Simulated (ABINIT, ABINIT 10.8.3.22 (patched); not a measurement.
**NbAgO3 (Pm-3m): changed settings of a GW run in ABINIT**

A base run on NbAgO3 (Pm-3m), then changed inputs.

Main program and level: ABINIT 10.8.3.22 (patched build); LDA and many-body steps on it, plane waves.

## Step 1: The structure

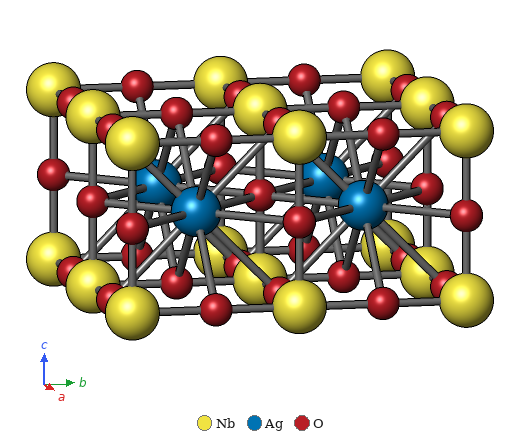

The cell as given, slightly off an axis (niobium yellow, silver blue, oxygen red). 2×2×1 cells are drawn. Some periodic images of atoms are drawn too.

Coordinates:

```cif
data_structure
_symmetry_space_group_name_H-M 'P 1'
_symmetry_Int_Tables_number 1
_cell_length_a 4.0240
_cell_length_b 4.0240
_cell_length_c 4.0240
_cell_angle_alpha 90.000
_cell_angle_beta 90.000
_cell_angle_gamma 90.000
_cell_volume 65.16
loop_
_atom_site_label
_atom_site_type_symbol
_atom_site_fract_x
_atom_site_fract_y
_atom_site_fract_z
_atom_site_occupancy
Nb1 Nb 0.00000 0.00000 0.00000 1
Ag2 Ag 0.50000 0.50000 0.50000 1
O3 O 0.50000 0.00000 0.00000 1
O4 O 0.00000 0.50000 0.00000 1
O5 O 0.00000 0.00000 0.50000 1
```

The cell and positions are those that the Materials Project relaxed with its own functionals (PBE, PBE+U or r2SCAN), kept fixed.

## Step 2: Screening, 2×2×2 mesh, 68 bands, screening to 114.3 eV

This step: ABINIT 10.8.3.22 (patched build); RPA screening on LDA, plane waves, norm-conserving pseudopotentials.

The RPA dielectric matrix is built and inverted for each q.

Input file run.abi:

```
acell 3*1.0 Angstrom
rprim 
  4.023986000000 0.000000000000 0.000000000000
  0.000000000000 4.023986000000 0.000000000000
  0.000000000000 0.000000000000 4.023986000000
ntypat 3
znucl 41 47 8
natom 5
typat 1 2 3 3 3
xred 
  0.000000000000 0.000000000000 0.000000000000
  0.500000000000 0.500000000000 0.500000000000
  0.500000000000 0.000000000000 0.000000000000
  0.000000000000 0.500000000000 0.000000000000
  0.000000000000 0.000000000000 0.500000000000
pp_dirpath "pseudos"
pseudos "Nb.upf, Ag.upf, O.upf"
ecut 39
ngkpt 2 2 2
nshiftk 1
shiftk 0 0 0
kptopt 1
chksymbreak 0
istwfk *1
occopt 1
irdwfk 1
optdriver 3
nband 68
ecuteps 4.2
inclvkb 2
awtr 1
symchi 1
indata_prefix "in"
outdata_prefix "out"
tmpdata_prefix "tmp"
```

Run with:

```
abinit run.abi > log
```

Log:

```text
.Version 10.8.3.22 of ABINIT. v10.8.2 released Aug 2026.

 Symmetries : space group Pm -3 m (#221); Bravais cP (primitive cubic)
[... echo of the input left out ...]
== DATASET  1 ==================================================================
-   mpi_nproc: 1, omp_nthreads: -1 (-1 if OMP is not activated)

--- !DatasetInfo
iteration_state: {dtset: 1, }
dimensions: {natom: 5, nkpt: 4, mband: 68, nsppol: 1, nspinor: 1, nspden: 1, mpw: 5137, }
cutoff_energies: {ecut:  39.0, pawecutdg:  -1.0, }
electrons: {nelect:   5.00000000E+01, charge:   0.00000000E+00, occopt:   1.00000000E+00, tsmear:   1.00000000E-02, }

 SCREENING: Calculation of the susceptibility and dielectric matrices

 Based on a program developped by R.W. Godby, V. Olevano, G. Onida, and L. Reining.
 Incorporated in ABINIT by V. Olevano, G.-M. Rignanese, and M. Torrent.
.Using double precision arithmetic ; gwpc =  8

[... cell and pseudopotentials left out ...]
--------------------------------------------------------------------------------

 ==== K-mesh for the wavefunctions ====
 Number of points in the irreducible wedge :     4
[... list of points left out ...]
 Together with 48 symmetry operations and time-reversal symmetry
 yields     8 points in the full Brillouin Zone.

 ==== Q-mesh for the screening function ====
 Number of points in the irreducible wedge :     4
[... list of points left out ...]
 Together with 48 symmetry operations and time-reversal symmetry
 yields     8 points in the full Brillouin Zone.

 setmesh: FFT mesh size selected  =    30x   30x   30
          total number of points  =        27000

 vcoul_init : cutoff-mode = AUXILIARY_FUNCTION
 q-points for optical limit:   1
     1)      0.000010    0.000020    0.000030

- screening: taking advantage of time-reversal symmetry
- Maximum band index for partially occupied states nbvw = 25
- Remaining bands to be divided among processors   nbcw = 43
- Number of bands treated by each node ~43

 Number of electrons calculated from density =   50.0000; Expected =   50.0000
 average of density, n =  0.113711
 r_s =    1.2805
 omega_plasma =   32.5280 [eV]

 calculating chi0 at frequencies [eV] :
  1    0.000000E+00    0.000000E+00
  2    0.000000E+00    3.252802E+01

--------------------------------------------------------------------------------
  q-point number  1        q = ( 0.000000, 0.000000, 0.000000) [r.l.u.]
--------------------------------------------------------------------------------
[... chi0 elements left out ...]
 For q-point:  0.000010 0.000020 0.000030
  dielectric constant =  18.3047
  dielectric constant without local fields =  19.2326

  Average fulfillment of the sum rule on Im[epsilon] for q-point    1 :     35.82  [%]
[... wings left out ...]
  q-point number  2        q = ( 0.500000, 0.000000, 0.000000) [r.l.u.]
--------------------------------------------------------------------------------
[... chi0 elements left out ...]
  Average fulfillment of the sum rule on Im[epsilon] for q-point    2 :     45.81  [%]

 [... 2 further q-points ...]
```

The job ended after 24 s (1 MPI rank of Arm Neoverse V1, shared host; peak memory 0.23 GiB).

This step gave:

```yaml
eps_infinity_with_local_fields_on_this_mesh_along_the_program_s_q_direction: 18.30
the_same_without_local_fields: 19.23
plasma_frequency: 32.53 eV
plane_waves_in_the_screening_matrix: 179
```

Local fields lower ε∞ by 5 %. On a Γ-centred mesh this coarse the value itself is usually too large, while a short band sum pulls it down.

## Step 3: Base

The self-energy is evaluated for the states that the input lists, and the levels follow from it, in one-shot runs by the linearised quasiparticle equation.

This step: G0W0 on LDA, plane waves, norm-conserving pseudopotentials.

Edit run.abi of step 2 so:

```diff
@@ -26,8 +26,19 @@
 irdwfk 1
-optdriver 3
+optdriver 4
 nband 68
+gwcalctyp 0
+ecutsigx 39
+symsigma 1
+nkptgw 3
+kptgw 
+  0.5000000000 0.5000000000 0.0000000000
+  0.5000000000 0.0000000000 0.0000000000
+  0.0000000000 0.0000000000 0.0000000000
+bdgw 
+  23 27
+  24 28
+  23 28
 ecuteps 4.2
-inclvkb 2
-awtr 1
-symchi 1
+irdscr 1
+ppmodel 1
 indata_prefix "in"
```

Run with:

```
abinit run.abi > log
```

Log:

```text
.Version 10.8.3.22 of ABINIT. v10.8.2 released Aug 2026.

 Symmetries : space group Pm -3 m (#221); Bravais cP (primitive cubic)
[... echo of the input left out ...]
== DATASET  1 ==================================================================
-   mpi_nproc: 1, omp_nthreads: -1 (-1 if OMP is not activated)

--- !DatasetInfo
iteration_state: {dtset: 1, }
dimensions: {natom: 5, nkpt: 4, mband: 68, nsppol: 1, nspinor: 1, nspden: 1, mpw: 5137, }
cutoff_energies: {ecut:  39.0, pawecutdg:  -1.0, }
electrons: {nelect:   5.00000000E+01, charge:   0.00000000E+00, occopt:   1.00000000E+00, tsmear:   1.00000000E-02, }

 SIGMA: Calculation of the GW corrections

 Based on a program developped by R.W. Godby, V. Olevano, G. Onida, and L. Reining.
 Incorporated in ABINIT by V. Olevano, G.-M. Rignanese, and M. Torrent.
.Using double precision arithmetic ; gwpc =  8

[... cell and pseudopotentials left out ...]
--------------------------------------------------------------------------------

 ==== K-mesh for the wavefunctions ====
 Number of points in the irreducible wedge :     4
[... list of points left out ...]
 Together with 48 symmetry operations and time-reversal symmetry
 yields     8 points in the full Brillouin Zone.

 ==== Q-mesh for screening function ====
 Number of points in the irreducible wedge :     4
[... list of points left out ...]
 Together with 48 symmetry operations and time-reversal symmetry
 yields     8 points in the full Brillouin Zone.

 vcoul_init : cutoff-mode = AUXILIARY_FUNCTION
 q-points for optical limit:   1
     1)      0.000010    0.000020    0.000030
 setmesh: FFT mesh size selected  =    45x   45x   45
          total number of points  =        91125

 Number of electrons calculated from density =   50.0000; Expected =   50.0000
 average of density, n =  0.113711
 r_s =    1.2805
 omega_plasma =   32.5280 [eV]

 === KS Band Gaps ===
  >>>> For spin  1
   Minimum direct gap =   1.5134 [eV], located at k-point      :   0.5000  0.0000  0.0000
   Fundamental gap    =   1.3087 [eV], Top of valence bands at :   0.5000  0.5000  0.0000
                                       Bottom of conduction at :   0.5000  0.0000  0.0000
 SIGMA fundamental parameters:
 PLASMON POLE MODEL  1
 number of plane-waves for SigmaX                 5137
 number of plane-waves for SigmaC and W            179
 number of plane-waves for wavefunctions          5137
 number of bands                                    68
 number of independent spin polarizations            1
 number of spinorial components                      1
 number of k-points in IBZ                           4
 number of q-points in IBZ                           4
 number of symmetry operations                      48
 number of k-points in BZ                            8
 number of q-points in BZ                            8
 number of frequencies for dSigma/dE                 9
 frequency step for dSigma/dE [eV]                0.25
 number of omega for Sigma on real axis              0
 max omega for Sigma on real axis  [eV]           0.00
 zcut for avoiding poles [eV]                     0.10

 EPSILON^-1 parameters (SCR file):
 dimension of the eps^-1 matrix on file            179
 dimension of the eps^-1 matrix used               179
 number of plane-waves for wavefunctions          5137
 number of bands                                    68
 number of q-points in IBZ                           4
 number of frequencies                               2
 number of real frequencies                          1
 number of imag frequencies                          1

 matrix elements of self-energy operator (all in [eV])

 Perturbative Calculation

--- !SelfEnergy_ee
iteration_state: {dtset: 1, }
kpoint     : [   0.500,    0.500,    0.000, ]
spin       : 1
KS_gap     :    3.797
QP_gap     :    5.032
Delta_QP_KS:    1.235
data: !SigmaeeData |
     Band     E0 <VxcDFT>   SigX SigC(E0)      Z dSigC/dE  Sig(E)    E-E0       E
       23   5.202 -23.628 -29.334   5.631   0.787  -0.271 -23.688  -0.059   5.143
       24   5.202 -23.628 -29.334   5.631   0.787  -0.271 -23.688  -0.059   5.143
       25   5.828 -21.234 -26.089   5.436   0.765  -0.308 -20.790   0.445   6.272
       26   9.625 -18.661 -12.514  -3.997   0.781  -0.281 -16.982   1.680  11.304
       27   9.625 -18.661 -12.514  -3.997   0.781  -0.281 -16.982   1.680  11.304

--- !SelfEnergy_ee
iteration_state: {dtset: 1, }
kpoint     : [   0.500,    0.000,    0.000, ]
spin       : 1
KS_gap     :    1.513
QP_gap     :    2.928
Delta_QP_KS:    1.414
data: !SigmaeeData |
     Band     E0 <VxcDFT>   SigX SigC(E0)      Z dSigC/dE  Sig(E)    E-E0       E
       24   5.623 -22.855 -28.360   5.689   0.777  -0.287 -22.712   0.143   5.766
[...]
--- !SelfEnergy_ee
iteration_state: {dtset: 1, }
kpoint     : [   0.000,    0.000,    0.000, ]
spin       : 1
KS_gap     :    2.559
QP_gap     :    3.641
Delta_QP_KS:    1.081
data: !SigmaeeData |
     Band     E0 <VxcDFT>   SigX SigC(E0)      Z dSigC/dE  Sig(E)    E-E0       E
[...]
26   7.287 -16.852 -10.956  -4.048   0.808  -0.238 -15.359   1.493   8.780
       27   7.287 -16.852 -10.956  -4.048   0.808  -0.238 -15.359   1.493   8.780
       28   7.287 -16.852 -10.956  -4.048   0.808  -0.238 -15.359   1.493   8.780

== END DATASET(S) ==============================================================
================================================================================

 -outvars: echo values of variables after computation  --------
           etotal      0.0000000000E+00
            nband          68
             nkpt           4
          spgroup         221
 [... the other variables as echoed above ...]

 Calculation completed.
```

Wall time 16 s (1 MPI rank); peak memory 0.28 GiB.

Numbers from this step:

```yaml
g0w0_gap_on_the_points_computed: 2.421 eV
starting_gap_on_the_mesh: 1.309 eV
k_of_the_valence_top: 0.5, 0.5, 0
k_of_the_conduction_bottom: 0.5, 0, 0
z_at_the_valence_top: 0.765
z_at_the_conduction_bottom: 0.809
least_direct_g0w0_gap_on_the_computed_points: 2.927 eV
```

The gap on the mesh goes from 1.31 eV to 2.42 eV, a correction of +1.11 eV.

## Step 4: Another k mesh than the file's

Edit run.abi of step 3 so:

```diff
@@ -18,3 +18,3 @@
 ecut 39
-ngkpt 2 2 2
+ngkpt 3 3 3
 nshiftk 1
```

Run with:

```
abinit run.abi > log
```

Log:

```text
.Version 10.8.3.22 of ABINIT. v10.8.2 released Aug 2026.

 Symmetries : space group Pm -3 m (#221); Bravais cP (primitive cubic)
================================================================================
 Values of the parameters that define the memory need of the present run
     intxc =       0    ionmov =       0      iscf =       7    lmnmax =       6
     lnmax =       6     mgfft =      45  mpssoang =       3    mqgrid =    3001
     natom =       5  nloc_mem =       1    nspden =       1   nspinor =       1
    nsppol =       1      nsym =      48    n1xccc =    2501    ntypat =       3
    occopt =       1   xclevel =       1
-    mband =          68        mffmem =           1         mkmem =           4
       mpw =        5141          nfft =       91125          nkpt =           4
================================================================================
  Rough estimation (10% accuracy) of disk space for files :
================================================================================

--------------------------------------------------------------------------------
------------- Echo of variables that govern the present computation ------------
--------------------------------------------------------------------------------
 -outvars: echo values of preprocessed input variables --------
            acell      1.8897261259E+00  1.8897261259E+00  1.8897261259E+00 Bohr

             bdgw          23      27      24      28      23      28
      chksymbreak           0
             ecut      3.90000000E+01 Hartree
          ecuteps      4.20000000E+00 Hartree
         ecutsigx      3.90000000E+01 Hartree
          ecutwfn      3.90000000E+01 Hartree
-          fftalg         112
           irdscr           1
           irdwfk           1

[...]
.Using double precision arithmetic ; gwpc =  8

 Real(R)+Recip(G) space primitive vectors, cartesian coordinates (Bohr,Bohr^-1):
 R(1)=  7.6042315  0.0000000  0.0000000  G(1)=  0.1315057  0.0000000  0.0000000
 R(2)=  0.0000000  7.6042315  0.0000000  G(2)=  0.0000000  0.1315057  0.0000000
 R(3)=  0.0000000  0.0000000  7.6042315  G(3)=  0.0000000  0.0000000  0.1315057
 Unit cell volume ucvol=  4.3970964E+02 bohr^3
 Angles (23,13,12)=  9.00000000E+01  9.00000000E+01  9.00000000E+01 degrees

--- Pseudopotential description ------------------------------------------------
- Nb Generated using ONCVPSP code by D. R. Hamann
- 41.00000  13.00000  180309                  znucl, zion, pspdat
12 -1012 2 -1 1640                            pspcod,pspxc,lmax,lloc,mmax
     nproj     2     2     2
  pspatm : epsatm=   15.61732872
         --- l  ekb(1:nproj) -->
[...]
pspatm: atomic psp has been read  and splines computed

- Ag Generated using ONCVPSP code by D. R. Hamann
- 47.00000  19.00000  180309                  znucl, zion, pspdat
12 -1012 2 -1 1484                            pspcod,pspxc,lmax,lloc,mmax
     nproj     2     2     2
  pspatm : epsatm=   27.75151743
         --- l  ekb(1:nproj) -->
[...]
pspatm: atomic psp has been read  and splines computed

- O Generated using ONCVPSP code by D. R. Hamann
-  8.00000   6.00000  201201                  znucl, zion, pspdat
12 -1012 2 -1 926                             pspcod,pspxc,lmax,lloc,mmax
     nproj     2     2     1
  pspatm : epsatm=    6.27558587
         --- l  ekb(1:nproj) -->
             0    6.026028    0.816167
             1   -4.798959   -1.172522
             2   -1.033686
 pspatm: atomic psp has been read  and splines computed

   3.10978019E+03                                ecore*ucvol(ha*bohr**3)
--------------------------------------------------------------------------------

--- !ERROR
message: |
    hdr%kptrlatt_orig: [2, 0, 0, 0, 2, 0, 0, 0, 2]
    dtset%kptrlatt_orig: [3, 0, 0, 0, 3, 0, 0, 0, 3]

--- from the log ---
hdr%kptrlatt_orig: [2, 0, 0, 0, 2, 0, 0, 0, 2]
    dtset%kptrlatt_orig: [3, 0, 0, 0, 3, 0, 0, 0, 3]
```

Run time: 2.5 s. Hardware: 1 MPI rank; peak memory 0.05 GiB.

The run stopped with an error after 2.5 s.

The program's words: hdr%kptrlatt_orig: [2, 0, 0, 0, 2, 0, 0, 0, 2] dtset%kptrlatt_orig: [3, 0, 0, 0, 3, 0, 0, 0, 3]

The fault put into this input: another k mesh than the file's.

## Step 5: Side by side

Times are wall times on 1 MPI rank of Arm Neoverse V1, shared host, good to a factor of about two. A run's time includes the screening step that it read.

| run | mesh | bands | screening cutoff (eV) | DFT gap (eV) | gap on the mesh (eV) | direct (eV) | ε∞ used | time |
| --- | --- | --- | --- | --- | --- | --- | --- | --- |
| base | 2×2×2 | 68 | 114.3 | 1.309 | 2.421 | 2.927 | 18.30 | 40 s |

## Step 6: Summary of results

| Quantity | Value |
| --- | --- |
| base | 2.421 eV |
| known limits | not at the basis limit; d shell near the gap, gap tends to lie low; no spin-orbit coupling; coarse k mesh |

What this shows: Bands and cutoff are finite, so the gap is not at the basis limit. The miss can reach some tenths of an eV and take either sign; the mesh is an error of its own. In the G0W0 run levels were corrected at 3 k points alone, so a gap called «on the mesh» is the least over those, and an edge elsewhere would be missed. The 2×2×2 mesh is coarse for this cell, which bears on the long-range parts of exchange and screening. This is the ideal cubic cell; many perovskites, halides above all, are cubic only on average, and local tilts or off-centring can widen the gap. A d shell, filled or nearly so, lies near the gap. One-shot GW converges very slowly in bands there, not always from below, and on a semilocal start the gap tends to come out low; starts rich in exact exchange can overshoot instead. The many-body steps are scalar-relativistic: spin-orbit coupling is not in them.

[Paths, hosts, dates, memory and timing lines, banners, echoed tables and standing remarks are left out of the program output.]

[Logs are printed without paths, hosts, clocks, repeated set-up lines and the standing remarks that a program may print on its own settings, such as how far it seeks lower states.]

[Runs of the session that timed out or met a known fault of the program may be left out.]

[Hosts, paths, dates, database ids (printed as entryN), source tags and the programs' standing remarks are cut or masked in the printed files.]

[G0W0 gaps are taken among the corrected bands and points alone; a level outside them can change the order at an edge.]

[Where the unnamed code stands beside ABINIT at settings called matched, ABINIT's density can come from a denser mesh and the files from another edition; pairs whose starting gaps differed by over 0.03 eV were left out, so agreement reads better than it is.]
